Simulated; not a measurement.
# NaWSe3: what a guessed cell relaxes into, part 3 of 3

Where does this trial cell of NaWSe3 go when cell and atoms are let free?

DFT PBE, scalar-relativistic, plane waves, PAW. The steps go on from the part before.

## Step 4: Final relaxation

The end of the coarse run is made exact in the group found at a tolerance of 0.06 Å and reduced to its primitive cell.

input.yaml

```yaml
crystal:
  lattice:
    - [5.0067437951, 0.0, 0.0]
    - [0.0, 5.0067437951, 0.0]
    - [0.0, 0.0, 5.0067437951]
  atoms:
    - { symbol: Na, position: [0.5, 0.5, 0.5] }
    - { symbol: W, position: [0.0, 0.0, 0.0] }
    - { symbol: Se, position: [0.0, 0.0, 0.5] }
    - { symbol: Se, position: [0.5, 0.0, 0.0] }
    - { symbol: Se, position: [0.0, 0.5, 0.0] }
basis:
  ecutwfc: 420
kpoints:
  mp_grid: { grid: [8, 8, 8] }
hamiltonian:
  xc: pbe
scf:
  occupations: { method: gaussian, width: 0.1 }
output:
  forces: true
  stress: true
  eigenvalues: true
  write_density: true
  write_potential: true
  elf: true
  volumetric_format: npy
relax:
  adjacent_minimum: "off"
  f_tol: 0.01
  max_steps: 80
  cell: { stress_tol: 0.05 }
```

Started as:

```sh
dft run input.yaml --threads 1 --pin off --max-ram 2560MiB --backend cpu --events-out ev --progress --plain --runs-dir out
```

Standard output, cut to the lines that bear on the results:

```text
Warning: RAYON_NUM_THREADS=1 ignored (pool sized by the plan → 1); use --threads N
[...]
Pseudopotentials: kind: paw
Pseudopotential: Na, paw, valence charge 9, recommended cutoff 420 eV (normal), Na.paw
Pseudopotential: W, paw, valence charge 14, recommended cutoff 420 eV (normal), W.paw
Pseudopotential: Se, paw, valence charge 16, recommended cutoff 420 eV (normal), Se.paw
Functional definition: PBE
[...]
Crystal: 5 atoms, lattice volume = 125.506 Å³
[...]
    - [5.0048202869015315, 0.0, 1.6049416203226965e-35]
    - [3.209883240645393e-35, 5.0048202869015315, 0.0]
    - [1.6049416203226965e-35, 0.0, 5.0048202869015315]
  atoms:
    - { symbol: Na, position: [0.5, 0.5, 0.5] }
    - { symbol: W, position: [1.462536619087386e-36, -2.7735604548617808e-37, -6.761727519753326e-38] }
    - { symbol: Se, position: [2.103648561701036e-37, 1.2959977746193876e-37, 0.5] }
    - { symbol: Se, position: [0.5, 9.203462457442028e-38, -3.005212231001466e-38] }
    - { symbol: Se, position: [2.103648561701036e-37, 0.5, -1.7530404680841954e-38] }
```

It took 40 s on 1 thread of Arm Neoverse V1, shared host; peak memory 0.47 GiB.

The steps of the relaxation:

```csv
step,energy from step 1 (eV/cell),largest force component (eV/Å),pressure (GPa),volume (Å³)
1,0.0000,0.0000,-0.06,125.51
2,0.0000,0.0000,0.02,125.36
3,0.0000,0.0000,0.02,125.36
```

Step 1 is the start. Step 3 repeats the geometry before it on a plane-wave basis chosen anew for that cell, so its energy need not be comparable with the rows above.

|  | before | after | change |
| --- | --- | --- | --- |
| a (Å) | 5.007 | 5.005 | 0.0 % |
| b (Å) | 5.007 | 5.005 | 0.0 % |
| c (Å) | 5.007 | 5.005 | 0.0 % |
| volume (Å³/atom) | 25.10 | 25.07 | -0.1 % |
| shortest distance (Å) | 2.503 | 2.502 | 0.0 % |
| space group (0.01 Å) | Pm-3m | Pm-3m | same |

Forces and stress were held to the start's 48 operations: a distortion of lower symmetry was not tested.

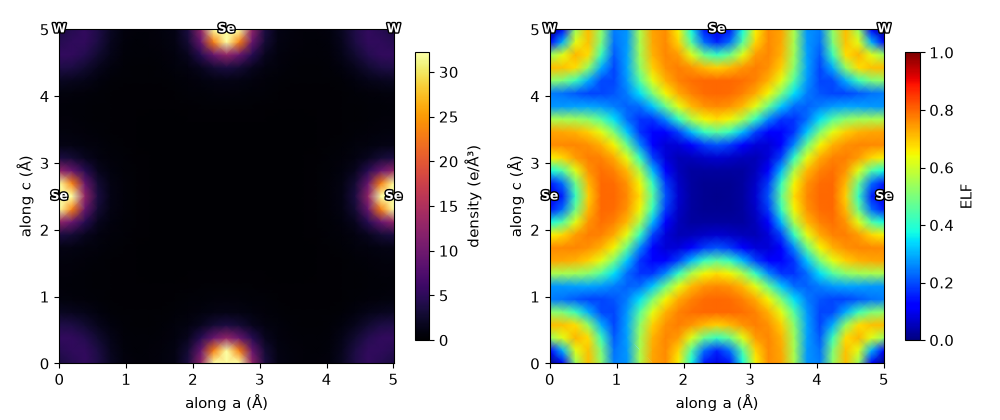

Density (left) and ELF (right) in a lattice plane of the grid's cell (edges 5.00 and 5.00 Å, at 0.000 of the third edge), which holds W and Se. Only atoms in the plane are labelled; the density scale stops at 32.19 e/Å³. Both are smooth fields of the valence electrons: close to the nuclei they are not physical.

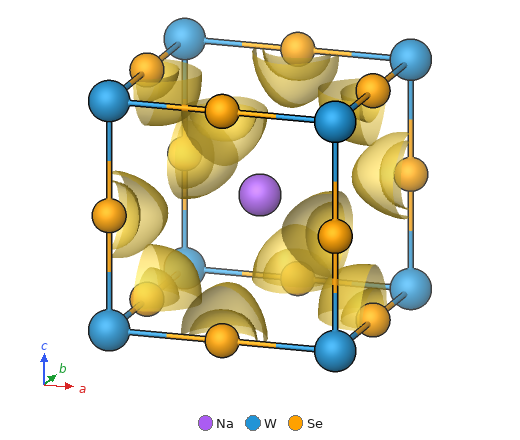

Surface of ELF = 0.75, drawn in one cell.

Maxima of ELF outside the ion cores: 0.81 in the shell around Se, 0.9 Å from Se.

## Step 5: Summary of results

This closing draws on all 3 parts. Changes of volume or cell count from the first structure of part 1.

| quantity | value |
| --- | --- |
| symmetry at the end (tolerance 0.05 Å) | space group Pm-3m (No. 221) |
| conventional cell | a = 5.005 Å, b = 5.005 Å, c = 5.005 Å, α = 90.00°, β = 90.00°, γ = 90.00° |
| volume | 25.07 Å³/atom |
| energy over the elements | -0.19 eV/atom |
| gap on the mesh | none (metal) |

What this shows: The space group Pm-3m (No. 221) is kept, and the volume per atom grows by 20.8 % from the first guess. A negative formation energy is needed for stability but isn't enough; other structures and compounds were not set against it here. No finished test with a distortion of lower symmetry is shown, so the end may be a saddle point. Spin-orbit coupling is left out for W. Some metallic runs here have no spin polarisation while others do, so their energies compare only roughly. Other magnetic orders were not searched.
